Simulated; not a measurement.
## Nudged elastic band of Mg2Zn5S8 (charge −2) (part 1 of 2)

Mg2Zn5S8 (defect cell, 15 atoms in the cell, total charge −2), computed with DFT PBE, scalar-relativistic, plane waves, PAW, no spin polarisation.

The structure derives from a Materials Project entry. It belongs to a series of runs on one base structure; here: band between the two ends. Figures and captions count atoms from 1; the log counts them from 0 in places.

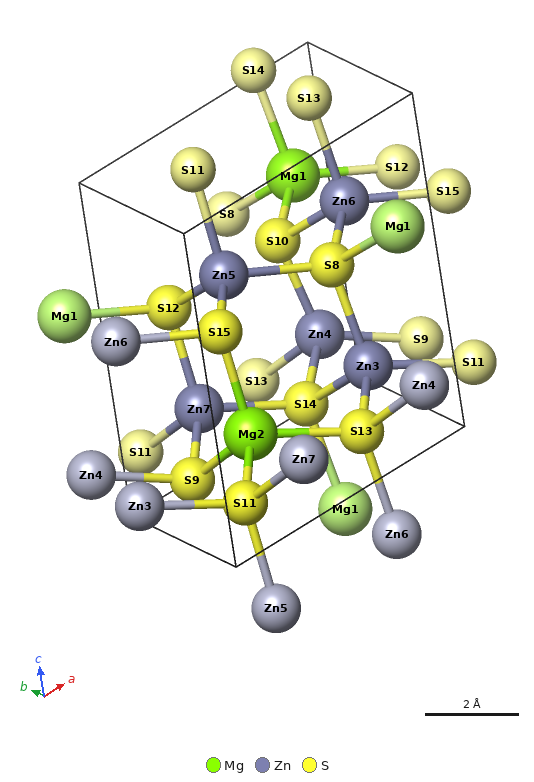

**Figure 1.** The input geometry (ball-and-stick view of the cell of the calculation, seen slightly off an axis; neighbours outside the cell are drawn fainter; atoms are numbered from 1 in the order of the input). Near neighbours in the crystal (not all of them lie inside the picture): Mg has 4 S at 2.40 to 2.49 Å; Zn has 4 S at 2.31 to 2.45 Å; S has 1 Mg at 2.49 Å and 3 Zn at 2.38 to 2.45 Å; S has 1 Mg at 2.40 Å and 2 Zn at 2.31 Å.

Input
```yaml
crystal:
  lattice:
    - [-5.5067264442, 5.5067264442, 0.0]
    - [0.0, 5.5067264442, -5.5067264442]
    - [-5.5067264442, 0.0, -5.5067264442]
  atoms:
    - { symbol: Mg, position: [0.7584752696, 0.7415247304, 0.7415247304] }
    - { symbol: Mg, position: [0.2415247304, 0.2584752696, 0.2584752696] }
    - { symbol: Zn, position: [0.75, 0.25, 0.25] }
    - { symbol: Zn, position: [0.7638192066, 0.7361807934, 0.2638192066] }
    - { symbol: Zn, position: [0.2361807934, 0.2638192066, 0.7361807934] }
    - { symbol: Zn, position: [0.7638192066, 0.2638192066, 0.7361807934] }
    - { symbol: Zn, position: [0.2361807934, 0.7361807934, 0.2638192066] }
    - { symbol: S, position: [0.6216477297, 0.1324749472, 0.6242295933] }
    - { symbol: S, position: [0.1258526386, 0.6359198496, 0.1123748732] }
    - { symbol: S, position: [0.6123748732, 0.6258526386, 0.6258526386] }
    - { symbol: S, position: [0.1242295933, 0.1216477297, 0.1216477297] }
    - { symbol: S, position: [0.1359198496, 0.6258526386, 0.6258526386] }
    - { symbol: S, position: [0.6324749472, 0.1216477297, 0.1216477297] }
    - { symbol: S, position: [0.6216477297, 0.6242295933, 0.1324749472] }
    - { symbol: S, position: [0.1258526386, 0.1123748732, 0.6359198496] }
total_charge: -2
basis:
  ecutwfc: 420
kpoints:
  mp_grid: { grid: [4, 4, 4] }
hamiltonian:
  xc: pbe
scf:
  occupations: { method: gaussian, width: 0.05 }
output:
  forces: true
neb:
  images: 3
  f_tol: 0.05
  max_iterations: 60
  order_check: false
  final_atoms:
    - { symbol: Mg, position: [0.7415241845, 0.7415241845, 0.7584758155] }
    - { symbol: Mg, position: [0.2584758155, 0.2584758155, 0.2415241845] }
    - { symbol: Zn, position: [0.7361810844, 0.2638189156, 0.2361810844] }
    - { symbol: Zn, position: [0.2638189156, 0.7361810844, 0.7638189156] }
    - { symbol: Zn, position: [0.25, 0.25, 0.75] }
    - { symbol: Zn, position: [0.7361810844, 0.2638189156, 0.7638189156] }
    - { symbol: Zn, position: [0.2638189156, 0.7361810844, 0.2361810844] }
    - { symbol: S, position: [0.6242295102, 0.1324745142, 0.6216479878] }
    - { symbol: S, position: [0.112374945, 0.635920189, 0.125852433] }
    - { symbol: S, position: [0.625852433, 0.625852433, 0.612374945] }
    - { symbol: S, position: [0.1216479878, 0.1216479878, 0.1242295102] }
    - { symbol: S, position: [0.1324745142, 0.6242295102, 0.6216479878] }
    - { symbol: S, position: [0.635920189, 0.112374945, 0.125852433] }
    - { symbol: S, position: [0.625852433, 0.625852433, 0.135920189] }
    - { symbol: S, position: [0.1216479878, 0.1216479878, 0.6324745142] }
  climbing: false
```

Run on 4 threads of Arm Neoverse V1, 24 GiB of memory available, shared host.

Run as:
```bash
dft run input.yaml --threads 4 --pin off --max-ram 9216MiB --backend cpu --events-out ev --progress --plain --runs-dir out
```

What the program printed
```
Warning: neb: disabling space-group detection — the band's intermediate images generally break the endpoint symmetry, so no spatial operation reduces the k-mesh or symmetrises the density, except that a semilocal band can use its path's symmetry ahead of convergence; time reversal is kept, so that k and −k are solved as one point where they differ and the mesh holds both, and exact exchange and, on two spinor components, a DFT+U term hold to it where the run has them: on two components no moment then forms, and a state that bears one, which a typed moment (crystal.atoms[].spin; refused beside efield: under a hybrid functional) reaches, can lie lower, under hf by electronvolts; crystal.symmetry.detect: false (a key that needs symmetry detection or time reversal refuses this as the deck is read) with time_reversal: false beside it drops time reversal too
Engine: dft, aarch64-unknown-linux-gnu
Pseudopotentials: kind: paw
Pseudopotential: Mg, paw, valence charge 10, recommended cutoff 420 eV (normal), Mg.paw
Pseudopotential: Zn, paw, valence charge 12, recommended cutoff 420 eV (normal), Zn.paw
Pseudopotential: S, paw, valence charge 6, recommended cutoff 420 eV (normal), S.paw
Functional definition: PBE
  parameter kappa = 0.804
  parameter beta = 0.06672455060314922
  exchange = pbe_x(kappa = kappa, mu = beta*pi^2/3)
  correlation = pbe_c(beta = beta)
parallel-image band execution: 3 concurrent image workers
NEB image 0
Crystal: 15 atoms, lattice volume = 333.972 Å³
Basis set: ecut = 420 eV, 6423 PW (Γ), exchange–correlation on 108×108×108 points (8 copies of the dense FFT grid, shifted against one another)
Bands: 80, of which v1, the nominal top of the filled ones, is band 65 counted from 1 (64 counted from 0)
Symmetry: 1 space group operations
k-points: 36 of 64 (time reversal used)
Non-local potential: Mg, projectors of the file, l = 0: 3, l = 1: 2, l = 2: 1
Non-local potential: Zn, projectors of the file, l = 0: 2, l = 1: 2, l = 2: 3, l = 3: 1
Non-local potential: S, projectors of the file, l = 0: 2, l = 1: 2, l = 2: 2
PAW form: soft (Blöchl's): semilocal exchange-correlation on the pseudo side does not see the compensation charge
PAW one-centre angular grid: Mg, 110 points (default); XC on 64 Gauss nodes
PAW one-centre angular grid: Zn, 590 points (default); XC on 64 Gauss nodes
PAW one-centre angular grid: S, 110 points (default); XC on 64 Gauss nodes
Initial density: superposition of atomic densities (neutral atoms scaled as one to the charged cell's electrons: chi_scale 0, normalization atom), corrected by the library's trained network
Initial wavefunctions: pseudopotential atomic-orbital guess
Functional: x = pbe(κ = 0.804, μ = 0.2195149727645171), c = pbe(β = 0.06672455060314922)
SCF iter   1: F=—  HF=-27665.311256 eV  |F-HF|=—  |Δ(HF+E_count)|=         —  Δρ=6.11e-2  dr2=1.03e1  ethr=1.77e-3  ⟨swp⟩=9.2  Hψ=14014  notcnv=0  defer=22
preconditioner: auto → Resta (q_TF=auto, 2.331 Å⁻¹)  ε∞=6.4  [insulator: Δε(μ)=2.176 eV  Ē_g=9.335 eV  σ=0.050 eV  W_gap=1.00  n_scr=64 (ndim 8)  ℏωp=21.7 eV  f_vac=0.028  D(μ)=0.00/eV (n_scr^D=0)  ε∞_Penn≈6.4]
SCF iter   2: F=—  HF=-27662.741024 eV  |F-HF|=—  |Δ(HF+E_count)|=    2.57e0  Δρ=1.47e-2  dr2=6.96e-1  ethr=1.77e-3  ⟨swp⟩=4.0  Hψ=7007  notcnv=0  defer=277
SCF iter   3: F=—  HF=-27662.128720 eV  |F-HF|=—  |Δ(HF+E_count)|=   6.12e-1  Δρ=9.05e-3  dr2=5.04e-1  ethr=5.35e-4  ⟨swp⟩=2.1  Hψ=5343  notcnv=0  defer=277
SCF iter   4: F=—  HF=-27662.003407 eV  |F-HF|=—  |Δ(HF+E_count)|=   1.25e-1  Δρ=3.04e-3  dr2=9.20e-2  ethr=3.87e-4  ⟨swp⟩=2.1  Hψ=4633  notcnv=0  defer=277
SCF iter   5: F=—  HF=-27661.991336 eV  |F-HF|=—  |Δ(HF+E_count)|=   1.21e-2  Δρ=9.40e-4  dr2=7.10e-3  ethr=7.08e-5  ⟨swp⟩=2.1  Hψ=5337  notcnv=0  defer=281
SCF iter   6: F=—  HF=-27661.990319 eV  |F-HF|=—  |Δ(HF+E_count)|=   1.02e-3  Δρ=5.92e-4  dr2=1.41e-3  ethr=5.46e-6  ⟨swp⟩=2.0  Hψ=4939  notcnv=0  defer=281
SCF iter   7: F=—  HF=-27661.990377 eV  |F-HF|=—  |Δ(HF+E_count)|=   5.79e-5  Δρ=5.17e-4  dr2=6.69e-4  ethr=1.08e-6  ⟨swp⟩=2.0  Hψ=4363  notcnv=0  defer=281
SCF iter   8: F=—  HF=-27661.990145 eV  |F-HF|=—  |Δ(HF+E_count)|=   2.33e-4  Δρ=1.32e-4  dr2=5.37e-5  ethr=5.15e-7  ⟨swp⟩=2.0  Hψ=4438  notcnv=0  defer=281
SCF iter   9: F=—  HF=-27661.990149 eV  |F-HF|=—  |Δ(HF+E_count)|=   4.46e-6  Δρ=3.60e-5  dr2=3.96e-6  ethr=4.13e-8  ⟨swp⟩=2.2  Hψ=4994  notcnv=0  defer=277
SCF iter  10: F=—  HF=-27661.990151 eV  |F-HF|=—  |Δ(HF+E_count)|=   2.05e-6  Δρ=9.76e-6  dr2=3.46e-7  ethr=3.05e-9  ⟨swp⟩=2.1  Hψ=4881  notcnv=0  defer=277
SCF iter  11: F=-27661.990151 eV  HF=-27661.990151 eV  |F-HF|=1.48e-8  |Δ(HF+E_count)|=   1.51e-7  Δρ=3.99e-6  dr2=3.83e-8  ethr=7.69e-11  ⟨swp⟩=4.0  Hψ=9766  notcnv=0
SCF 1 converged in 11 iterations: F = -27661.990151 eV  dr2 = 3.83e-8
  greatest PAW one-centre occupation: 1.000 electrons in one spin orbital (limit 2), on the Mg atom at site 0 (counted from 0), in its partial waves of l = 0
NSCF: frozen V_eff on 36 k-points
NEB image 4
SCF iter   1: F=—  HF=-27665.311243 eV  |F-HF|=—  |Δ(HF+E_count)|=         —  Δρ=6.11e-2  dr2=1.03e1  ethr=1.77e-3  ⟨swp⟩=9.0  Hψ=13863  notcnv=0  defer=25
SCF iter   2: F=—  HF=-27662.741059 eV  |F-HF|=—  |Δ(HF+E_count)|=    2.57e0  Δρ=1.47e-2  dr2=6.96e-1  ethr=1.77e-3  ⟨swp⟩=4.0  Hψ=7008  notcnv=0  defer=277
SCF iter   3: F=—  HF=-27662.128707 eV  |F-HF|=—  |Δ(HF+E_count)|=   6.12e-1  Δρ=9.05e-3  dr2=5.04e-1  ethr=5.35e-4  ⟨swp⟩=2.1  Hψ=5343  notcnv=0  defer=277
SCF iter   4: F=—  HF=-27662.003398 eV  |F-HF|=—  |Δ(HF+E_count)|=   1.25e-1  Δρ=3.04e-3  dr2=9.20e-2  ethr=3.87e-4  ⟨swp⟩=2.1  Hψ=4633  notcnv=0  defer=277
SCF iter   5: F=—  HF=-27661.991324 eV  |F-HF|=—  |Δ(HF+E_count)|=   1.21e-2  Δρ=9.38e-4  dr2=7.09e-3  ethr=7.08e-5  ⟨swp⟩=2.1  Hψ=5337  notcnv=0  defer=281
SCF iter   6: F=—  HF=-27661.990293 eV  |F-HF|=—  |Δ(HF+E_count)|=   1.03e-3  Δρ=5.77e-4  dr2=1.37e-3  ethr=5.45e-6  ⟨swp⟩=2.0  Hψ=4939  notcnv=0  defer=281
SCF iter   7: F=—  HF=-27661.990398 eV  |F-HF|=—  |Δ(HF+E_count)|=   1.04e-4  Δρ=5.29e-4  dr2=6.86e-4  ethr=1.05e-6  ⟨swp⟩=2.0  Hψ=4364  notcnv=0  defer=281
SCF iter   8: F=—  HF=-27661.990141 eV  |F-HF|=—  |Δ(HF+E_count)|=   2.56e-4  Δρ=1.28e-4  dr2=5.01e-5  ethr=5.27e-7  ⟨swp⟩=2.0  Hψ=4379  notcnv=0  defer=281
SCF iter   9: F=—  HF=-27661.990149 eV  |F-HF|=—  |Δ(HF+E_count)|=   7.91e-6  Δρ=4.17e-5  dr2=4.79e-6  ethr=3.86e-8  ⟨swp⟩=2.2  Hψ=5057  notcnv=0  defer=277
SCF iter  10: F=—  HF=-27661.990151 eV  |F-HF|=—  |Δ(HF+E_count)|=   1.62e-6  Δρ=1.10e-5  dr2=4.09e-7  ethr=3.68e-9  ⟨swp⟩=2.2  Hψ=4180  notcnv=0  defer=277
SCF iter  11: F=-27661.990151 eV  HF=-27661.990151 eV  |F-HF|=1.86e-8  |Δ(HF+E_count)|=   1.56e-7  Δρ=4.02e-6  dr2=3.82e-8  ethr=7.69e-11  ⟨swp⟩=4.0  Hψ=9870  notcnv=0
SCF 2 converged in 11 iterations: F = -27661.990151 eV  dr2 = 3.82e-8
[... from here on the iterations of each SCF are left out, up to the last one ...]
NSCF: frozen V_eff on 36 k-points
NEB end point (image 0): max|allowed force component| = 1.654e-2 eV/Å (the criterion of neb.relax_end_points is 1.000e-2)
NEB end point (image 4): max|allowed force component| = 1.655e-2 eV/Å (the criterion of neb.relax_end_points is 1.000e-2)
NEB image 1
preconditioner: auto → Resta (q_TF=auto, 2.331 Å⁻¹)  ε∞=6.2  [insulator: Δε(μ)=1.896 eV  Ē_g=9.507 eV  σ=0.050 eV  W_gap=1.00  n_scr=64 (ndim 8)  ℏωp=21.7 eV  f_vac=0.029  D(μ)=0.00/eV (n_scr^D=0)  ε∞_Penn≈6.2]
SCF 3 converged in 12 iterations: F = -27653.733099 eV  dr2 = 5.26e-8
NEB image 2
preconditioner: auto → LDOS  [metal: Δε(μ)=0.024 eV  Ē_g=9.024 eV  σ=0.050 eV  W_gap=0.27  n_scr=64 (ndim 8)  ℏωp=16.0 eV  f_vac=0.265  D(μ)=2.42/eV (n_scr^D=14)  β→1.0]
SCF 4 converged in 20 iterations: F = -27624.984162 eV  dr2 = 6.12e-8
NEB image 3
SCF 5 converged in 12 iterations: F = -27653.733107 eV  dr2 = 5.27e-8
NEB iter   1: max|band force component| = 1.346e2 eV/Å  barrier→ = 37.0060 eV  barrier← = 37.0060 eV  Δτ_max = 0.1985 Å  (66 SCF iters)
NEB image 1
Initial density: handed on by an earlier stage of this run
Initial wavefunctions: those handed on with the density
preconditioner: auto → Resta (q_TF=auto, 2.331 Å⁻¹)  ε∞=5.3  [insulator: Δε(μ)=0.986 eV  Ē_g=10.406 eV  σ=0.050 eV  W_gap=1.00  n_scr=64 (ndim 8)  ℏωp=21.7 eV  f_vac=0.016  D(μ)=0.00/eV (n_scr^D=0)  ε∞_Penn≈5.3]
SCF 6 converged in 10 iterations: F = -27659.959289 eV  dr2 = 4.64e-8
NEB image 2
preconditioner: auto → Resta (q_TF=auto, 2.331 Å⁻¹)  ε∞=5.2  [insulator: Δε(μ)=0.080 eV  Ē_g=10.614 eV  σ=0.050 eV  W_gap=0.73  n_scr=64 (ndim 8)  ℏωp=21.7 eV  f_vac=0.017  D(μ)=0.55/eV (n_scr^D=0)  ε∞_Penn≈5.2]
SCF 7 converged in 11 iterations: F = -27652.113130 eV  dr2 = 3.67e-8
NEB image 3
SCF 8 converged in 10 iterations: F = -27659.959290 eV  dr2 = 4.65e-8
NEB iter   2: max|band force component| = 3.833e1 eV/Å  barrier→ = 9.8770 eV  barrier← = 9.8770 eV  Δτ_max = 0.1898 Å  (31 SCF iters)
[... from here on the SCF iterations and repeated set-up lines of each step are left out, up to the last step ...]
NEB image 1
SCF 9 converged in 9 iterations: F = -27660.672152 eV  dr2 = 3.62e-8
NEB image 2
SCF 10 converged in 10 iterations: F = -27656.323416 eV  dr2 = 8.67e-9
NEB image 3
SCF 11 converged in 9 iterations: F = -27660.672152 eV  dr2 = 3.62e-8
NEB iter   3: max|band force component| = 2.140e1 eV/Å  barrier→ = 5.6667 eV  barrier← = 5.6667 eV  Δτ_max = 0.1957 Å  (28 SCF iters)
NEB image 1
SCF 12 converged in 9 iterations: F = -27661.132265 eV  dr2 = 2.14e-8
NEB image 2
SCF 13 converged in 9 iterations: F = -27659.004201 eV  dr2 = 7.57e-8
NEB image 3
SCF 14 converged in 9 iterations: F = -27661.132266 eV  dr2 = 2.14e-8
NEB iter   4: max|band force component| = 9.283e0 eV/Å  barrier→ = 2.9860 eV  barrier← = 2.9860 eV  Δτ_max = 0.1976 Å  (27 SCF iters)
NEB image 1
SCF 15 converged in 8 iterations: F = -27661.202780 eV  dr2 = 5.79e-8
NEB image 2
SCF 16 converged in 9 iterations: F = -27659.967310 eV  dr2 = 4.58e-8
NEB image 3
SCF 17 converged in 8 iterations: F = -27661.202781 eV  dr2 = 5.79e-8
NEB iter   5: max|band force component| = 4.154e0 eV/Å  barrier→ = 2.0228 eV  barrier← = 2.0228 eV  Δτ_max = 0.2000 Å  (25 SCF iters)
NEB image 1
SCF 18 converged in 9 iterations: F = -27661.185966 eV  dr2 = 7.42e-9
NEB image 2
SCF 19 converged in 9 iterations: F = -27660.268453 eV  dr2 = 2.82e-8
NEB image 3
SCF 20 converged in 9 iterations: F = -27661.185970 eV  dr2 = 7.42e-9
NEB iter   6: max|band force component| = 1.976e0 eV/Å  barrier→ = 1.7217 eV  barrier← = 1.7217 eV  Δτ_max = 0.1182 Å  (27 SCF iters)
NEB image 1
SCF 21 converged in 9 iterations: F = -27661.161863 eV  dr2 = 1.63e-8
NEB image 2
SCF 22 converged in 9 iterations: F = -27660.318205 eV  dr2 = 2.39e-8
NEB image 3
SCF 23 converged in 9 iterations: F = -27661.161863 eV  dr2 = 1.63e-8
NEB iter   7: max|band force component| = 7.892e-1 eV/Å  barrier→ = 1.6719 eV  barrier← = 1.6719 eV  Δτ_max = 0.1051 Å  (27 SCF iters)
NEB image 1
SCF 24 converged in 8 iterations: F = -27661.158232 eV  dr2 = 6.19e-8
NEB image 2
SCF 25 converged in 9 iterations: F = -27660.385899 eV  dr2 = 1.36e-8
NEB image 3
SCF 26 converged in 8 iterations: F = -27661.158230 eV  dr2 = 6.20e-8
NEB iter   8: max|band force component| = 7.738e-1 eV/Å  barrier→ = 1.6043 eV  barrier← = 1.6043 eV  Δτ_max = 0.1280 Å  (25 SCF iters)
NEB image 1
SCF 27 converged in 7 iterations: F = -27661.188771 eV  dr2 = 5.55e-8
NEB image 2
SCF 28 converged in 9 iterations: F = -27660.438394 eV  dr2 = 1.71e-8
NEB image 3
SCF 29 converged in 7 iterations: F = -27661.188776 eV  dr2 = 5.52e-8
NEB iter   9: max|band force component| = 3.294e-1 eV/Å  barrier→ = 1.5518 eV  barrier← = 1.5518 eV  Δτ_max = 0.0644 Å  (23 SCF iters)
NEB image 1
SCF 30 converged in 7 iterations: F = -27661.205376 eV  dr2 = 1.19e-8
NEB image 2
SCF 31 converged in 8 iterations: F = -27660.464404 eV  dr2 = 4.41e-8
NEB image 3
SCF 32 converged in 7 iterations: F = -27661.205379 eV  dr2 = 1.19e-8
NEB iter  10: max|band force component| = 1.874e-1 eV/Å  barrier→ = 1.5257 eV  barrier← = 1.5257 eV  Δτ_max = 0.0524 Å  (22 SCF iters)
NEB image 1
preconditioner: auto → Resta (q_TF=auto, 2.331 Å⁻¹)  ε∞=5.5  [insulator: Δε(μ)=1.474 eV  Ē_g=10.248 eV  σ=0.050 eV  W_gap=1.00  n_scr=64 (ndim 8)  ℏωp=21.7 eV  f_vac=0.014  D(μ)=0.00/eV (n_scr^D=0)  ε∞_Penn≈5.5]
SCF 33 converged in 7 iterations: F = -27661.218352 eV  dr2 = 3.35e-8
NEB image 2
preconditioner: auto → Resta (q_TF=auto, 2.331 Å⁻¹)  ε∞=5.5  [insulator: Δε(μ)=0.624 eV  Ē_g=10.200 eV  σ=0.050 eV  W_gap=1.00  n_scr=64 (ndim 8)  ℏωp=21.7 eV  f_vac=0.014  D(μ)=0.00/eV (n_scr^D=0)  ε∞_Penn≈5.5]
SCF 34 converged in 8 iterations: F = -27660.473428 eV  dr2 = 3.79e-8
NEB image 3
iter 1 solved again at ethr=2.02e-6 eV; its pass at ethr=3.10e-3 eV (dr2=2.63e-3 eV) is discarded
SCF iter   1: F=—  HF=-27661.218368 eV  |F-HF|=—  |Δ(HF+E_count)|=         —  Δρ=1.26e-3  dr2=2.74e-3  ethr=2.02e-6  ⟨swp⟩=2.9  Hψ=12939  notcnv=0
SCF iter   2: F=—  HF=-27661.218338 eV  |F-HF|=—  |Δ(HF+E_count)|=   3.00e-5  Δρ=6.82e-4  dr2=8.49e-4  ethr=2.02e-6  ⟨swp⟩=1.0  Hψ=2880  notcnv=0
SCF iter   3: F=—  HF=-27661.218415 eV  |F-HF|=—  |Δ(HF+E_count)|=   7.67e-5  Δρ=1.21e-4  dr2=4.40e-5  ethr=6.53e-7  ⟨swp⟩=3.0  Hψ=5845  notcnv=0
SCF iter   4: F=—  HF=-27661.218357 eV  |F-HF|=—  |Δ(HF+E_count)|=   5.74e-5  Δρ=8.45e-5  dr2=1.61e-5  ethr=3.39e-8  ⟨swp⟩=2.0  Hψ=4644  notcnv=0
SCF iter   5: F=—  HF=-27661.218352 eV  |F-HF|=—  |Δ(HF+E_count)|=   5.57e-6  Δρ=2.37e-5  dr2=1.93e-6  ethr=1.24e-8  ⟨swp⟩=2.0  Hψ=4310  notcnv=0
SCF iter   6: F=—  HF=-27661.218352 eV  |F-HF|=—  |Δ(HF+E_count)|=   7.13e-7  Δρ=5.74e-6  dr2=1.88e-7  ethr=1.48e-9  ⟨swp⟩=2.0  Hψ=4680  notcnv=0
SCF iter   7: F=-27661.218352 eV  HF=-27661.218353 eV  |F-HF|=4.52e-8  |Δ(HF+E_count)|=   1.08e-7  Δρ=3.63e-6  dr2=3.37e-8  ethr=7.69e-11  ⟨swp⟩=4.0  Hψ=9693  notcnv=0
SCF 35 converged in 7 iterations: F = -27661.218352 eV  dr2 = 3.37e-8
NEB image 1
NSCF: frozen V_eff on 36 k-points
NEB image 3
NSCF: frozen V_eff on 36 k-points
NEB image 2
NSCF: frozen V_eff on 36 k-points
the band table was solved once a step of the walk had ended and its energy, with any forces and stress, was formed, with the checks that follow a solve (11328 applications of the Hamiltonian). They found nothing against the state; the energy, forces and stress were not computed again (output.eigenvalues in the input reference)
NEB iter  11: max|band force component| = 3.824e-2 eV/Å  barrier→ = 1.5167 eV  barrier← = 1.5167 eV  Δτ_max = 0.0000 Å  (22 SCF iters)
```

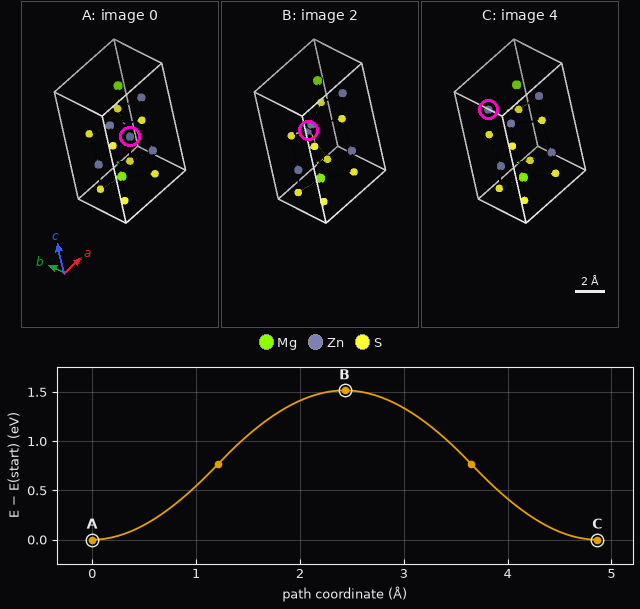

**Figure 2.** Images of the last band (counted from 0; ball-and-stick, reduced simulation cell, seen slightly off an axis), with the moving atom and its periodic copies ringed, above the energy along the path; the line is a cubic interpolation that uses the forces. The highest image is number 2, 1.517 eV above the start and 1.517 eV above the end; start and end have the same energy. The path is 4.86 Å long, and Zn4 moves most (3.89 Å). The band converged in 11 iterations.

Time and hardware: the PBE path search behind this (15 atoms in its input) needed 30 min of wall time on 4 threads of Arm Neoverse V1. The machine was shared with other jobs. The program was a development build.
